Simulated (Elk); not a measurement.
**Magnetic state of CeTe2 from several starts**

Aim: find out whether CeTe2 carries moments, and which collinear order costs least.

Program: Elk 11.2.3 (patched build). Level of theory: PBE; all-electron APW+lo, Dirac cores, scalar-relativistic bands. Results are calculated unless marked as measured.

The database entry behind the starting cell differs from later determinations by our own check (an axis about 1.1 % long against later determinations), so it need not match the best structure at ambient conditions.

### 1. Starting point

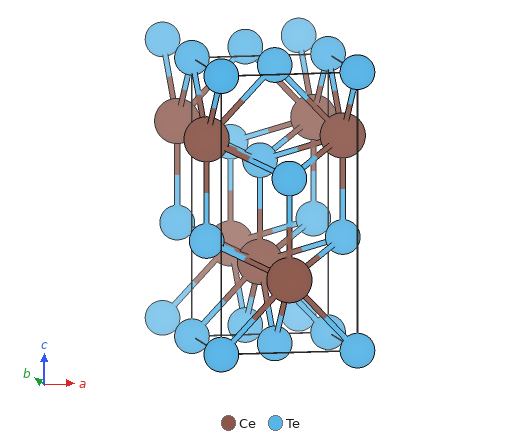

The cell as given, slightly off an axis (cerium brown, tellurium blue). 1×2×1 cells are drawn. Some periodic images of atoms are drawn too.

Coordinates:

```cif
data_structure
_symmetry_space_group_name_H-M 'P4/nmm:1'
_symmetry_Int_Tables_number 129
_cell_length_a 4.5200
_cell_length_b 4.5200
_cell_length_c 9.1200
_cell_angle_alpha 90.000
_cell_angle_beta 90.000
_cell_angle_gamma 90.000
_cell_volume 186.33
loop_
_atom_site_label
_atom_site_type_symbol
_atom_site_symmetry_multiplicity
_atom_site_Wyckoff_symbol
_atom_site_fract_x
_atom_site_fract_y
_atom_site_fract_z
_atom_site_occupancy
Ce1 Ce 2 c 0.50000 0.00000 0.26000 1
Te1 Te 2 a 0.00000 0.00000 0.00000 1
Te2 Te 2 c 0.50000 0.00000 0.62500 1
```

### 2. Run 1 (ferro ++)

Parallel moments need no larger cell; this start tests for a ferromagnetic state only.

The last three numbers of an atom's line are a seed field in its sphere. It points against the wanted moment and shrinks by the factor reducebf each loop.

Input file elk.in:

```
tasks
  0
  33
  73

xctype
  20

reducebf
  0.6

epsengy
  1e-05

maxscl
  100

rgkmax
  7.0

nempty
  12

swidth
  0.003

lmaxi
  3

spinpol
  .true.

sppath
  './'

avec
  8.54156208331 0.00000000000 0.00000000000
  0.00000000000 8.54156208331 0.00000000000
  0.00000000000 0.00000000000 17.23430225659

atoms
  2
  'Ce.in'
  2
  0.5000000000 0.0000000000 0.2600000000   0.000000 0.000000 -0.075000
  0.0000000000 0.5000000000 0.7400000000   0.000000 0.000000 -0.075000
  'Te.in'
  4
  0.0000000000 0.0000000000 0.0000000000   0.000000 0.000000 0.000000
  0.5000000000 0.5000000000 0.0000000000   0.000000 0.000000 0.000000
  0.5000000000 0.0000000000 0.6250000000   0.000000 0.000000 0.000000
  0.0000000000 0.5000000000 0.3750000000   0.000000 0.000000 0.000000

ngridk
  4 4 2

plot3d
  0 0 0
  1 0 0
  0 1 0
  0 0 1
  23 23 46
```

On the command line:

```console
$ OMP_NUM_THREADS=2 elk
```

Numbers of over 12 decimals in the logs are rounded to 6 here.

The program printed:

```text
Warning(gndstate): core states of species 1 leak from the muffin-tin :   0.1335654456E-03
Warning(gndstate): core states of species 2 leak from the muffin-tin :   0.4015884182E-03

--- INFO.OUT ---
┌─────────────────────────┐
│ Elk code version 11.2.3 │
└─────────────────────────┘

All units are atomic (Hartree, Bohr, etc.)

┌─────────────────────────────────────────────────┐
│ Ground-state run starting from atomic densities │
└─────────────────────────────────────────────────┘

Lattice vectors :
   8.541562083       0.000000000       0.000000000
   0.000000000       8.541562083       0.000000000
   0.000000000       0.000000000       17.23430226

Reciprocal lattice vectors :
  0.7356014328       0.000000000       0.000000000
   0.000000000      0.7356014328       0.000000000
   0.000000000       0.000000000      0.3645743943

Unit cell volume      :    1257.385098
Brillouin zone volume :   0.1972746566

Muffin-tin inner radius fraction :   0.1000000000E-01

Nuclei treated as point charges

Species : 1 (Ce)
 parameters loaded from : Ce.in
 name : cerium
 nuclear charge    :   -58.00000000
 electronic charge :    58.00000000
 atomic mass :    255415.8431
 muffin-tin radius :    2.800000000
 number of radial points in muffin-tin :   1393
 inner part over the whole radius :   0.9900370278E-02
 number on inner part of muffin-tin    :    996
 approximate nuclear radius :   0.9281611070E-04
 number of mesh points to nuclear radius :    506
 atomic positions (lattice), magnetic fields (Cartesian) :
  1 :   0.25000000  0.25000000  0.26000000    0.00000000  0.00000000 -0.07500000
  2 :  -0.25000000 -0.25000000 -0.26000000    0.00000000  0.00000000 -0.07500000

Species : 2 (Te)
 parameters loaded from : Te.in
 name : tellurium
 nuclear charge    :   -52.00000000
 electronic charge :    52.00000000
 atomic mass :    232600.5708
 muffin-tin radius :    2.600000000
 number of radial points in muffin-tin :   1193
 inner part over the whole radius :   0.9992174838E-02
 number on inner part of muffin-tin    :    851
 approximate nuclear radius :   0.8944870508E-04
 number of mesh points to nuclear radius :    430
 atomic positions (lattice), magnetic fields (Cartesian) :
  1 :  -0.25000000  0.25000000  0.00000000    0.00000000  0.00000000  0.00000000
  2 :   0.25000000 -0.25000000  0.00000000    0.00000000  0.00000000  0.00000000
  3 :   0.25000000  0.25000000 -0.37500000    0.00000000  0.00000000  0.00000000
  4 :  -0.25000000 -0.25000000  0.37500000    0.00000000  0.00000000  0.00000000

Total number of atoms per unit cell :    6
Total muffin-tin volume :    478.3933517
 ratio of muffin-tin to unit cell volume :   0.3804668533

Spin treatment :
 spin-polarised
 global magnetic field (Cartesian) :    0.000000000       0.000000000       0.000000000
 collinear magnetisation in z-direction

Number of Bravais lattice symmetries :   16
Number of crystal symmetries         :   16
Crystal has inversion symmetry
Real symmetric eigensolver will be used

k-point grid :      4     4     2
k-point offset :    0.000000000       0.000000000       0.000000000
k-point set is reduced with full crystal symmetry group
Total number of k-points :       12

Muffin-tin radius times maximum |G+k| :    7.000000000
 using average radius
Maximum |G+k| for APW functions       :    2.625000000
Maximum (1/2)|G+k|²                   :    3.445312500
Maximum |G| for potential and density :    12.00000000
Constant for pseudocharge density :    8
 order of it for each species :   15  15
 order of it for pair densities of each species (exact exchange by exxq0 0: 15) :   11   9
Radial integration step length :    1

G-vector grid sizes :     35    35    70
Number of G-vectors :    36693

Maximum angular momentum used for
 APW functions            :    8
 outer part of muffin-tin :    6
 inner part of muffin-tin :    3

Total nuclear charge    :   -324.0000000
Total core charge       :    236.0000000
Total valence charge    :    88.00000000
Total excess charge     :    0.000000000
Total electronic charge :    324.0000000

Effective Wigner radius, rₛ :   0.9748659384

Number of empty states         :     72
Total number of valence states :    234
Total number of core states    :    236

Third-order local-orbitals added for an l without core states : T
Total number of local-orbitals :    114

Exchange-correlation functional :     20     0     0
 Perdew-Burke-Ernzerhof, Phys. Rev. Lett. 77, 3865 (1996)
 gradient requirement :    1
 generalised gradient approximation (GGA)

Smearing type :    3
 Fermi-Dirac
Smearing width :   0.3000000000E-02
Effective electronic temperature (K) :    947.3250744

Mixing type :    3
 Broyden mixing, J. Phys. A: Math. Gen. 17, L317 (1984)

Kohn-Sham potential initialised from atomic data

┌──────────────────────────────┐
│ Self-consistent loop started │
└──────────────────────────────┘

┌─────────────────┐
│ Loop number : 1 │
└─────────────────┘

Energies :
 Fermi                       :     0.197413
 sum of occupied eigenvalues :     -27466.991118288
 electron kinetic            :      47737.192530237
 core electron kinetic       :      46957.634320727
 Coulomb                     :     -91533.591610864
 Coulomb potential           :     -73803.961182240
 nuclear-nuclear             :     -4188.7677594827
 electron-nuclear            :     -100961.41798428
 Hartree                     :      13616.594132902
 Madelung                    :     -54631.611019744
 xc potential                :     -1400.2091836461
 xc effective B-field        :    -0.18494633714497E-02
 external B-field            :      0.000000
 exchange                    :     -1105.2407840528
 correlation                 :     -17.685793083102
 electron entropic           :    -0.22644554805409E-02
 total energy                :     -44919.327922218
 (external B-field energy excluded from total)

Density of states at Fermi energy :    78.81512485
 (states/Hartree/unit cell)

Estimated indirect band gap :   0.1449711568E-02
 from k-point 7 to k-point 10
Estimated direct band gap   :   0.7755494842E-02
 at k-point 2

Charges :
 core                        :    236.0000000
 valence                     :    88.00000000
 interstitial                :    14.00238789
 muffin-tins (core leakage)
  species : 1 (Ce)
   atom 1                    :    54.43262464     (  0.1797091624E-03)
   atom 2                    :    54.43262464     (  0.1797091624E-03)
  species : 2 (Te)
   atom 1                    :    50.33058596     (  0.4121649105E-03)
   atom 2                    :    50.33058596     (  0.4121649105E-03)
   atom 3                    :    50.23559545     (  0.4089127710E-03)
[...]
electron kinetic            :      47742.665504310
 core electron kinetic       :      46963.234762671
 Coulomb                     :     -91534.297522156
 Coulomb potential           :     -73803.809606137
 nuclear-nuclear             :     -4188.7677594827
 electron-nuclear            :     -100963.00936098
 Hartree                     :      13617.479598305
 Madelung                    :     -54632.392719088
 xc potential                :     -1406.3998235584
 xc effective B-field        :    -0.19549859294062E-02
 external B-field            :      0.000000
 exchange                    :     -1105.2703994697
 correlation                 :     -17.686477217568
 electron entropic           :    -0.22492850008253E-02
 total energy                :     -44914.591143818
 (external B-field energy excluded from total)

Density of states at Fermi energy :    78.08826593
 (states/Hartree/unit cell)

Estimated indirect band gap :   0.2485389446E-02
 from k-point 7 to k-point 2
Estimated direct band gap   :   0.8159406340E-02
 at k-point 2

Charges :
 core                        :    236.0000000
 valence                     :    88.00000000
 interstitial                :    14.00258859
 muffin-tins (core leakage)
  species : 1 (Ce)
   atom 1                    :    54.45663441     (  0.1776251744E-03)
   atom 2                    :    54.45663441     (  0.1776251744E-03)
  species : 2 (Te)
   atom 1                    :    50.31344316     (  0.4122672464E-03)
   atom 2                    :    50.31344316     (  0.4122672464E-03)
   atom 3                    :    50.22862814     (  0.4089825124E-03)
   atom 4                    :    50.22862814     (  0.4089825124E-03)
 total in muffin-tins        :    309.9974114
 total calculated charge     :    323.9980559
 total charge                :    324.0000000
 error                       :   0.1944057182E-02

Moments :
 interstitial                :   0.2146856364
 muffin-tins
  species : 1 (Ce)
   atom 1                    :   0.1929633385
   atom 2                    :   0.1929633385
  species : 2 (Te)
   atom 1                    :  -0.2465182694E-01
   atom 2                    :  -0.2465182694E-01
   atom 3                    :  -0.2877449632E-01
   atom 4                    :  -0.2877449632E-01
 total in muffin-tins        :   0.2790740305
 total moment                :   0.4937596669

RMS change in Kohn-Sham potential (target) :    3.024313530     (  0.1000000000E-05)
Absolute change in total energy (target)   :    4.736778400     (  0.1000000000E-04)

[... loops 3 to 27 left out ...]

┌──────────────────┐
│ Loop number : 28 │
└──────────────────┘

Energies :
 Fermi                       :     0.273818
 sum of occupied eigenvalues :     -27449.874861718
 electron kinetic            :      47773.921566981
 core electron kinetic       :      46963.078518042
 Coulomb                     :     -91567.055224235
 Coulomb potential           :     -73754.309269429
 nuclear-nuclear             :     -4188.7677594827
 electron-nuclear            :     -101078.71910161
 Hartree                     :      13700.431636857
 Madelung                    :     -54689.900589521
 xc potential                :     -1469.4690502128
 xc effective B-field        :    -0.18108997740067E-01
 external B-field            :      0.000000
 exchange                    :     -1107.7633522039
 correlation                 :     -17.712491741368
 electron entropic           :    -0.12852124641168E-01
 total energy                :     -44918.622353324
 (external B-field energy excluded from total)

Density of states at Fermi energy :    413.7633354
 (states/Hartree/unit cell)

Estimated indirect band gap :   0.1145710241E-02
 from k-point 10 to k-point 8
Estimated direct band gap   :   0.3306311638E-02
 at k-point 10

Charges :
 core                        :    236.0000000
 valence                     :    88.00000000
 interstitial                :    12.84994613
 muffin-tins (core leakage)
  species : 1 (Ce)
   atom 1                    :    55.58282273     (  0.1335654431E-03)
   atom 2                    :    55.58282273     (  0.1335654431E-03)
  species : 2 (Te)
   atom 1                    :    49.98850380     (  0.4014204757E-03)
   atom 2                    :    49.98850380     (  0.4014204757E-03)
   atom 3                    :    50.00370040     (  0.4015884191E-03)
   atom 4                    :    50.00370040     (  0.4015884191E-03)
 total in muffin-tins        :    311.1500539
 total calculated charge     :    323.9981529
 total charge                :    324.0000000
 error                       :   0.1847135291E-02

Moments :
 interstitial                :   0.9623397459E-01
 muffin-tins
  species : 1 (Ce)
   atom 1                    :   0.8526539276
   atom 2                    :   0.8526539276
  species : 2 (Te)
   atom 1                    :   0.6942027587E-02
   atom 2                    :   0.6942027587E-02
   atom 3                    :  -0.3574595609E-01
   atom 4                    :  -0.3574595609E-01
 total in muffin-tins        :    1.647699998
 total moment                :    1.743933973

RMS change in Kohn-Sham potential (target) :   0.7552188154E-07 (  0.1000000000E-05)
Absolute change in total energy (target)   :   0.2860906534E-06 (  0.1000000000E-04)

Convergence targets achieved

┌──────────────────┐
│ Loop number : 29 │
└──────────────────┘

Energies :
 Fermi                       :     0.273818
 sum of occupied eigenvalues :     -27449.874860202
 electron kinetic            :      47773.921570223
 core electron kinetic       :      46963.078519408
 Coulomb                     :     -91567.055225303
 Coulomb potential           :     -73754.309267189
 nuclear-nuclear             :     -4188.7677594827
 electron-nuclear            :     -101078.71910614
 Hartree                     :      13700.431640316
 Madelung                    :     -54689.900591708
 xc potential                :     -1469.4690542323
 xc effective B-field        :    -0.18108971836606E-01
 external B-field            :      0.000000
 exchange                    :     -1107.7633523201
 correlation                 :     -17.712491745389
 electron entropic           :    -0.12852138627464E-01
 total energy                :     -44918.622351284
 (external B-field energy excluded from total)

Density of states at Fermi energy :    413.7637636
 (states/Hartree/unit cell)

Estimated indirect band gap :   0.1145700593E-02
 from k-point 10 to k-point 8
Estimated direct band gap   :   0.3306310219E-02
 at k-point 10

Charges :
 core                        :    236.0000000
 valence                     :    88.00000000
 interstitial                :    12.84994612
 muffin-tins (core leakage)
  species : 1 (Ce)
   atom 1                    :    55.58282283     (  0.1335654456E-03)
   atom 2                    :    55.58282283     (  0.1335654456E-03)
  species : 2 (Te)
   atom 1                    :    49.98850370     (  0.4014204783E-03)
   atom 2                    :    49.98850370     (  0.4014204783E-03)
   atom 3                    :    50.00370041     (  0.4015884182E-03)
   atom 4                    :    50.00370041     (  0.4015884182E-03)
 total in muffin-tins        :    311.1500539
 total calculated charge     :    323.9981529
 total charge                :    324.0000000
 error                       :   0.1847135139E-02

Moments :
 interstitial                :   0.9623297351E-01
 muffin-tins
  species : 1 (Ce)
   atom 1                    :   0.8526534016
   atom 2                    :   0.8526534016
  species : 2 (Te)
   atom 1                    :   0.6942986467E-02
   atom 2                    :   0.6942986467E-02
   atom 3                    :  -0.3574537798E-01
   atom 4                    :  -0.3574537798E-01
 total in muffin-tins        :    1.647702020
 total moment                :    1.743934994

┌──────────────────────────────┐
│ Self-consistent loop stopped │
└──────────────────────────────┘

Warning : core states of species 1 leak from the muffin-tin :   0.1335654456E-03

Warning : core states of species 2 leak from the muffin-tin :   0.4015884182E-03

Wrote STATE.OUT
```

The job ended after 8.8 min (2 threads of Arm Neoverse V2, shared host; peak memory 0.51 GiB).

Spin moment in the muffin-tin sphere by atom:

| atom | spin moment in the muffin-tin sphere (μB) |
| --- | --- |
| Ce1 | 0.853 |
| Ce2 | 0.853 |
| Te3 | 0.007 |
| Te4 | 0.007 |
| Te5 | -0.036 |
| Te6 | -0.036 |

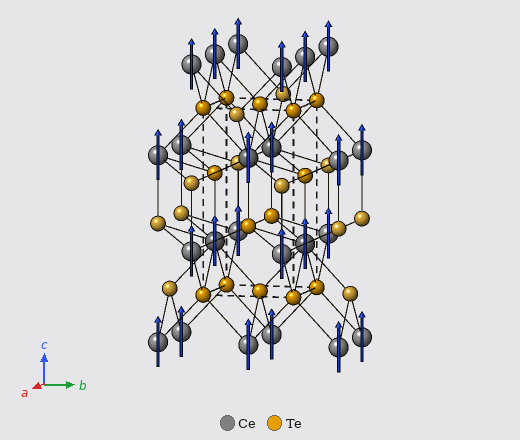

Spin moment in the muffin-tin sphere as arrows, the longest 0.853 μB. Up and down stand for the sign. Arrows give size and sign along the axis of quantisation, drawn up and down the page. Some periodic images of atoms are drawn too.

This step gave:

```
density of states at the Fermi level : 15.21 states/eV/cell
moment between the spheres           : 0.09623 μB
magnetization                        : 1.744 μB
final state                          : ferromagnetic
```

After 29 cycles the largest moment stands at 0.853 μB.

(Part 1 of 3 ends here.)

[Logs and program files are shortened in this print: banners, set-up blocks, solver, clock and traceback lines can be left out without a mark of their own.]

[Logs are printed without paths, hosts, clocks, repeated set-up lines and the standing remarks that a program may print on its own settings, such as how far it seeks lower states.]

[Hosts, paths, dates, database ids (printed as entryN), source tags and the programs' standing remarks are cut or masked in the printed files.]

[Where a cell is said to come from a database of computed structures, the database is the Materials Project.]
